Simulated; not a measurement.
# The crystal structure of Li₆ZnO₄

Li₆ZnO₄ (space group P4₂/nmc, No. 137), a = 6.484 Å and c = 4.620 Å. This is the relaxed structure, by r²SCAN.

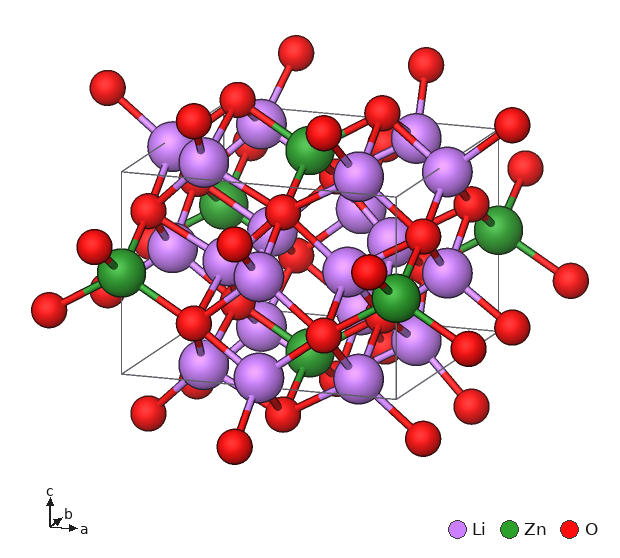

The frame is the conventional cell. Atoms beyond the cell are drawn where they complete the neighbours of those inside.

Of the 12 Li atoms in the cell, 4 have four O neighbours, 1.89–1.95 Å away, at the corners of a tetrahedron. The other 8 have four O neighbours, two at 1.95 Å and two at 2.09 Å. Around each Zn lie four O, at the corners of a distorted tetrahedron, 1.98 Å away. No two ZnO₄ tetrahedra have an atom in common. Each O is bound to six Li and one Zn. Taken together, the bonds run through the whole crystal in three dimensions.

With 2 formula units in a cell of 194.2 Å³ the density is 2.92 g/cm³. Whether Li₆ZnO₄ takes this structure at room conditions isn't tested here.

The run (cell relaxation, r2SCAN, Li6ZnO4, 22 atoms, k-mesh 4×4×6, cutoff 500 eV) took 23 s on 4 threads of Intel Xeon 6975P-C (Granite Rapids), shared host.
